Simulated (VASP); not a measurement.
# C (Graphite) with PBE + D3(BJ): from relaxation to properties

What structure and properties does PBE + D3(BJ) give C (Graphite), and how near are they to the measured ones? The steps: first try, relaxing cell and atoms (PBE + D3(BJ)), density, ELF and potential (PBE + D3(BJ)), bands along the symmetry lines (PBE + D3(BJ)), density of states (PBE + D3(BJ)), zone-centre phonons (PBE + D3(BJ)), elastic constants (PBE + D3(BJ)), independent-particle dielectric function (PBE + D3(BJ)), core levels (PBE + D3(BJ)), band structure (HSE06) and bands along the symmetry lines (TB-mBJ). Left out of this account: 1 further run (dielectric: a response that the mesh can't converge at so small a gap). The start is a cell from a database of measured crystal structures.

Program: VASP 6.6.1. Level of theory: PBE with D3(BJ); plane waves and PAW (C), in the first sound run; inputs show where later runs differ. Results are calculated unless marked as measured.

The experiments to compare with:

“The phonon dispersion of graphite by inelastic x-ray scattering” (2007, arxiv:0705.2418) quotes from earlier work for C, hexagonal graphite (earlier work): lattice constant a 2.464 Å [literature value from earlier neutron diffraction, different sample]; lattice constant c 6.711 Å [literature value from earlier neutron diffraction, different sample]; infrared mode (A2u mode at Gamma) 107.5 meV [literature value quoted in introductory discussion; measurement details not given]; infrared mode (E1u IR-active mode at Gamma) 196.9 meV [literature value quoted in introductory discussion; measurement details not given].

“Can buckling account for the features seen in graphite's Raman spectra?” (2005, arxiv:cond-mat/0510783) quotes from earlier work for C, hexagonal graphite (graphite, earlier literature report): Raman mode (low-frequency E2g mode, zone centre) 42 cm⁻¹ [literature value quoted in the introduction].

## Step 1: The starting structure

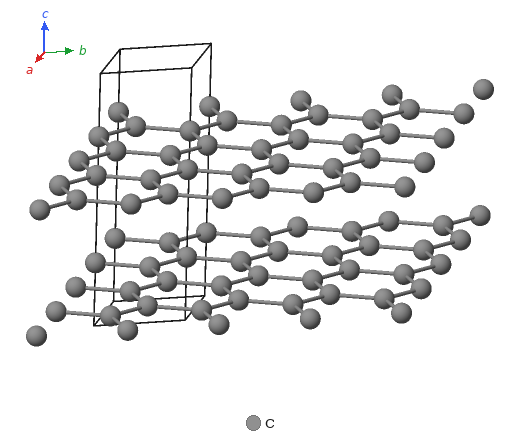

The starting structure, seen slightly off an axis (carbon grey). 4×4×1 cells are drawn. Bonds to atoms that aren't drawn are left out. Some periodic images of atoms are drawn too.

As a file:

```cif
data_structure
_symmetry_space_group_name_H-M 'P 1'
_symmetry_Int_Tables_number 1
_cell_length_a 2.4640
_cell_length_b 2.4640
_cell_length_c 6.7110
_cell_angle_alpha 90.000
_cell_angle_beta 90.000
_cell_angle_gamma 120.000
_cell_volume 35.29
loop_
_atom_site_label
_atom_site_type_symbol
_atom_site_fract_x
_atom_site_fract_y
_atom_site_fract_z
_atom_site_occupancy
C1 C 0.00000 0.00000 0.25000 1
C2 C 0.00000 0.00000 0.75000 1
C3 C 0.33333 0.66667 0.25000 1
C4 C 0.66667 0.33333 0.75000 1
```

## Step 2: First try

This run is made with a changed input; what comes of it follows.

INCAR

```
SYSTEM = C
PREC = Accurate
ENCUT = 520
EDIFF = 1E-06
NELM = 91
ISMEAR = -5
SIGMA = 0.05
LREAL = .FALSE.
ALGO = Normal
GGA = PE
IVDW = 12
NBANDS = 14
LORBIT = 11
LWAVE = .FALSE.
LCHARG = .FALSE.
KPAR = 4
IBRION = 2
NSW = 30
ISIF = 3
EDIFFG = -0.01
```

POSCAR

```
C
1.0
    2.4640000000      0.0000000000      0.0000000000
   -1.2320000000      2.1338865949      0.0000000000
    0.0000000000      0.0000000000      6.7110000000
C
4
Direct
    0.0000000000      0.0000000000      0.2500000000
    0.0000000000      0.0000000000      0.7500000000
    0.3333333333      0.6666666667      0.2500000000
    0.6666666667      0.3333333333      0.7500000000
```

KPOINTS

```
Automatic mesh
0
Gamma
1 1 1
0 0 0
```

PAW data sets: C (PBE family, release 64).

Started as:

```bash
> mpirun -np 4 vasp_std
```

The program printed:

```text
[banner, memory and clock lines left out]
running    4 mpi-ranks, on    1 nodes
[...]
LDA part: xc-table for (Slater+PW92), standard interpolation
|                                                                             |
|     EEEEEEE  RRRRRR   RRRRRR   OOOOOOO  RRRRRR      ###     ###     ###     |
|     E        R     R  R     R  O     O  R     R     ###     ###     ###     |
|     E        R     R  R     R  O     O  R     R     ###     ###     ###     |
|     EEEEE    RRRRRR   RRRRRR   O     O  RRRRRR       #       #       #      |
|     E        R   R    R   R    O     O  R   R                               |
|     E        R    R   R    R   O     O  R    R      ###     ###     ###     |
|     EEEEEEE  R     R  R     R  OOOOOOO  R     R     ###     ###     ###     |
|                                                                             |
|     IBZKPT: tetrahedron method fails for NKPT<4. NKPT = 1                   |
|                                                                             |
|       ---->  I REFUSE TO CONTINUE WITH THIS SICK JOB ... BYE!!! <----       |
|                                                                             |

1
1
1
1
```

Run time: 3.6 s. Hardware: 4 MPI ranks of AMD EPYC 9R45, shared host.

Lines that name or quote the potential files are left out of all logs, and their timing lines are given in words.

VASP stopped before it finished a first electronic cycle.

VASP's message: “IBZKPT: tetrahedron method fails for NKPT<4. NKPT = 1”. No number of this run is used.

The fault in the input: tetrahedra on too few k points (ISMEAR = -5 and k-mesh = [1, 1, 1]). Use more k-points.

## Step 3: Relaxing cell and atoms (PBE + D3(BJ))

Properties are meant for the cell that this level of theory prefers, so cell and atoms are relaxed first (ISIF = 3) until forces and stress are small; EDIFFG sets the threshold.

INCAR: that of step 2 with these lines changed.

```diff
@@ -4,4 +4,4 @@
 EDIFF = 1E-06
-NELM = 91
-ISMEAR = -5
+NELM = 100
+ISMEAR = 0
 SIGMA = 0.05
@@ -17,3 +17,3 @@
 IBRION = 2
-NSW = 30
+NSW = 60
 ISIF = 3
```

POSCAR is that of step 2.

KPOINTS

```
Automatic mesh
0
Gamma
10 10 4
0 0 0
```

Started as:

```bash
> mpirun -np 4 vasp_std
```

The program printed:

```text
[banner, memory and clock lines left out]
running    4 mpi-ranks, on    1 nodes
 distrk:  each k-point on    1 cores,    4 groups
 distr:  one band on    1 cores,    1 groups

 POSCAR found type information on POSCAR C
 POSCAR found :  1 types and       4 ions
 LDA part: xc-table for (Slater+PW92), standard interpolation
 POSCAR, INCAR and KPOINTS ok, starting setup
 FFT: planning ... GRIDC
 FFT: planning ... GRID_SOFT
 FFT: planning ... GRID
 WAVECAR not read
 entering main loop
       N       E                     dE             d eps       ncg     rms          rms(c)
DAV:   1     0.396667022402E+02    0.39667E+02   -0.80556E+03  1184   0.105E+03
DAV:   2    -0.360884199964E+02   -0.75755E+02   -0.69696E+02  1676   0.209E+02
DAV:   3    -0.391913280957E+02   -0.31029E+01   -0.30855E+01  1560   0.398E+01
DAV:   4    -0.392233802476E+02   -0.32052E-01   -0.32032E-01  1470   0.480E+00
DAV:   5    -0.392240279768E+02   -0.64773E-03   -0.64758E-03  1578   0.644E-01    0.895E+00
DAV:   6    -0.374119754417E+02    0.18121E+01   -0.14581E+00  1362   0.796E+00    0.522E+00
DAV:   7    -0.368373289289E+02    0.57465E+00   -0.17109E+00  1350   0.878E+00    0.148E+00
DAV:   8    -0.368454999616E+02   -0.81710E-02   -0.68590E-02  1368   0.169E+00    0.292E-01
DAV:   9    -0.368446640972E+02    0.83586E-03   -0.19734E-03  1542   0.325E-01    0.868E-02
DAV:  10    -0.368448496470E+02   -0.18555E-03   -0.40076E-04  1338   0.145E-01    0.505E-02
DAV:  11    -0.368448551468E+02   -0.54999E-05   -0.22136E-05  1494   0.360E-02    0.324E-03
DAV:  12    -0.368448557464E+02   -0.59959E-06   -0.11237E-06  1264   0.804E-03
   1 F= -.37470168E+02 E0= -.37470168E+02  d E =-.374702E+02
 curvature:   0.00 expect dE= 0.000E+00 dE for cont linesearch  0.000E+00
 trial: gam= 0.00000 g(F)=  0.177E-45 g(S)=  0.189E-02 ort = 0.000E+00 (trialstep = 0.100E+01)
 search vector abs. value=  0.189E-02
 bond charge predicted
       N       E                     dE             d eps       ncg     rms          rms(c)
DAV:   1    -0.368450163569E+02   -0.16121E-03   -0.39561E-02  1296   0.184E+00    0.154E-01
DAV:   2    -0.368447994959E+02    0.21686E-03   -0.53654E-04  1512   0.181E-01    0.100E-01
DAV:   3    -0.368446516793E+02    0.14782E-03   -0.12705E-04  1338   0.864E-02    0.181E-02
DAV:   4    -0.368446517429E+02   -0.63532E-07   -0.31751E-06  1506   0.131E-02
   2 F= -.37468829E+02 E0= -.37468829E+02  d E =0.133838E-02
[...]
3 F= -.37470446E+02 E0= -.37470446E+02  d E =-.278707E-03
 curvature:  -0.15 expect dE=-0.578E-05 dE for cont linesearch -0.324E-08
 trial: gam= 0.01748 g(F)=  0.599E-45 g(S)=  0.394E-04 ort = 0.646E-05 (trialstep = 0.858E+00)
 search vector abs. value=  0.402E-04
 bond charge predicted
       N       E                     dE             d eps       ncg     rms          rms(c)
DAV:   1    -0.368459511764E+02   -0.52623E-03   -0.15986E-03  1236   0.301E-01    0.282E-02
DAV:   2    -0.368459166037E+02    0.34573E-04   -0.49349E-05  1338   0.495E-02    0.157E-02
DAV:   3    -0.368459014212E+02    0.15183E-04   -0.40543E-05  1344   0.424E-02    0.415E-03
DAV:   4    -0.368459014566E+02   -0.35342E-07   -0.14907E-06  1288   0.829E-03
   4 F= -.37470475E+02 E0= -.37470475E+02  d E =-.281802E-04
 trial-energy change:   -0.000028  1 .order   -0.000028   -0.000034   -0.000023
 step:   2.6133(harm=  2.6133)  dis= 0.00000  next Energy=   -37.470498 (dE=-0.517E-04)
 reached required accuracy - stopping structural energy minimisation
```

Run time: 6.6 s. Hardware: 4 MPI ranks; peak memory 0.52 GiB; 22 s of CPU time.

From OUTCAR (step 3):

```text
ion  position               nearest neighbor table
   1  0.000  0.000  0.250-   3 1.42   3 1.42   3 1.42
   2  0.000  0.000  0.750-   4 1.42   4 1.42   4 1.42
   3  0.333  0.667  0.250-   1 1.42   1 1.42   1 1.42
   4  0.667  0.333  0.750-   2 1.42   2 1.42   2 1.42

  LATTYP: Found a hexagonal cell.
 ALAT       =     2.4640000000
 C/A-ratio  =     2.7236201299

 Subroutine GETGRP returns: Found 24 space group operations
 (whereof 12 operations were pure point group operations)

The static configuration has the point symmetry D_3d.
 The point group associated with its full space group is D_6h.

 Found     42 irreducible k-points:

   k-points           NKPTS =     42   k-points in BZ     NKDIM =     42   number of bands    NBANDS=     14

   dimension x,y,z NGX =    18 NGY =   18 NGZ =   50
   dimension x,y,z NGXF=    36 NGYF=   36 NGZF=  100

   ENCUT  =  520.0 eV  38.22 Ry    6.18 a.u.   4.58  4.58 12.48*2*pi/ulx,y,z

   NELECT =      16.0000    total number of electrons

 k-points in reciprocal lattice and weights: Automatic mesh
   0.00000000  0.00000000  0.00000000       0.003
   0.10000000  0.00000000  0.00000000       0.015
   0.20000000  0.00000000  0.00000000       0.015
   0.30000000  0.00000000  0.00000000       0.015
   0.40000000  0.00000000  0.00000000       0.015
   0.50000000  0.00000000  0.00000000       0.007
   0.10000000  0.10000000  0.00000000       0.015
   0.20000000  0.10000000  0.00000000       0.030
   0.30000000  0.10000000  0.00000000       0.030
[...]
0.40000000  0.20000000  0.50000000       0.015
   0.30000000  0.30000000  0.50000000       0.015

 Edisp (eV)   -0.62502

 average (electrostatic) potential at core
       1 -50.7575       2 -50.7575       3 -50.7261       4 -50.7261

 E-fermi :   4.3794

 k-point     1 :       0.0000    0.0000    0.0000
  band No.  band energies     occupation
    ...
      4      -1.8869      2.00000
      5       1.6512      2.00000
      6       1.6512      2.00000
      7       1.6695      2.00000
      8       1.6695      2.00000
      9       8.9456      0.00000
     10      12.9777      0.00000
     11      12.9777      0.00000
     12      13.0293      0.00000
     13      13.0293      0.00000
    ...

 k-point     2 :       0.1000    0.0000    0.0000
  band No.  band energies     occupation
    ...
      4      -1.6168      2.00000
      5       0.7221      2.00000
      6       0.7611      2.00000
      7       1.1718      2.00000
      8       1.2026      2.00000
      9       9.2335      0.00000
     10      13.0312      0.00000
     11      13.1303      0.00000
     12      13.9636      0.00000
     13      14.0147      0.00000
    ...

 k-point     3 :       0.2000    0.0000    0.0000
  band No.  band energies     occupation
    ...
      4      -1.4794      2.00000
      5      -1.4017      2.00000
      6      -0.8210      2.00000
      7       0.1504      2.00000
      8       0.1941      2.00000
      9      10.0981      0.00000
     10      12.8105      0.00000
     11      12.9759      0.00000
     12      13.0370      0.00000
     13      13.4483      0.00000
    ...

 Edisp (eV)   -0.62457

  Total      -0.00938    -0.00938     0.03850     0.00000     0.00000     0.00000
  in kB      -0.42476    -0.42476     1.74341     0.00000     0.00000     0.00000
  external pressure =        0.30 kB  Pullay stress =        0.00 kB

  energy-cutoff  :      520.00
  volume of cell :       35.38
      direct lattice vectors                 reciprocal lattice vectors
     2.466439242  0.000000000 -0.000000000     0.405442787  0.234082502  0.000000000
    -1.233219621  2.135999041 -0.000000000    -0.000000000  0.468165004  0.000000000
    -0.000000000 -0.000000000  6.716097699     0.000000000  0.000000000  0.148895988

 POSITION                                       TOTAL-FORCE (eV/Angst)
 -----------------------------------------------------------------------------------
     -1.23322      2.13600      1.67902         0.000000      0.000000     -0.000000
      2.46644      0.00000      5.03707        -0.000000     -0.000000     -0.000000
     -0.00000      1.42400      1.67902        -0.000000     -0.000000      0.000000
      1.23322      0.71200      5.03707        -0.000000      0.000000      0.000000
 -----------------------------------------------------------------------------------
    total drift:                                0.000000     -0.000000     -0.000000

  FREE ENERGIE OF THE ION-ELECTRON SYSTEM (eV)
  ---------------------------------------------------
  free  energy   TOTEN  =       -37.4704745819 eV

  energy  without entropy=      -37.4704745819  energy(sigma->0) =      -37.47047458

 reached required accuracy - stopping structural energy minimisation

 total charge
# of ion       s       p       d       tot
------------------------------------------
    1        0.864   1.784   0.000   2.648
    2        0.864   1.784   0.000   2.648
    3        0.863   1.788   0.000   2.651
    4        0.863   1.788   0.000   2.651
--------------------------------------------------
tot          3.452   7.145   0.000  10.597

[... 3 further parts left out ...]
```

CONTCAR:

```
C
   1.00000000000000
     2.4664392422403938    0.0000000000000000   -0.0000000000000000
    -1.2332196211201969    2.1359990406460914   -0.0000000000000000
    -0.0000000000000000   -0.0000000000000000    6.7160976990661734
  C
     4
Direct
     0.0000000000000000    1.0000000000000000    0.2500000000000000
     1.0000000000000000    0.0000000000000000    0.7500000000000000
     0.3333333332999970    0.6666666667000030    0.2500000000000000
     0.6666666667000030    0.3333333332999970    0.7500000000000000
```

This mesh shows a gap, but another run on the same cell finds none, so it misses the points where the bands meet. The run keeps the 24 symmetry operations of its start, so it cannot find a distortion of lower symmetry.

Little changed from the start: no atom moved by 0.005 Å and no cell edge by 0.1 %.

Numbers from this step:

```yaml
electrons: 16
bands: 14
irreducible_k_points: 42
symmetry_operations: 24
free_energy_toten: -37.47 eV
fermi_energy: 4.379 eV
pressure: 0.02980 GPa
scf_cycles_over_all_ionic_steps: 24
```

It ends with forces that vanish by symmetry and a pressure of 0.03 GPa. The volume lies +0.3 % from that of the database's start.

(Part 1 of 6 ends here.)

[Lines on the potential files, build, host, timing and source positions are cut from VASP's logs without a mark.]

[Logs are printed without paths, hosts, clocks, repeated set-up lines and the standing remarks that a program may print on its own settings, such as how far it seeks lower states.]

[Hosts, paths, dates, database ids (printed as entryN), source tags and the programs' standing remarks are cut or masked in the printed files.]

[A measured line is paired with the nearest computed mode of its activity, which favours agreement.]

[In band tables of VASP the shares of atoms and orbitals are scaled to a sum of 1 inside the atoms' spheres.]
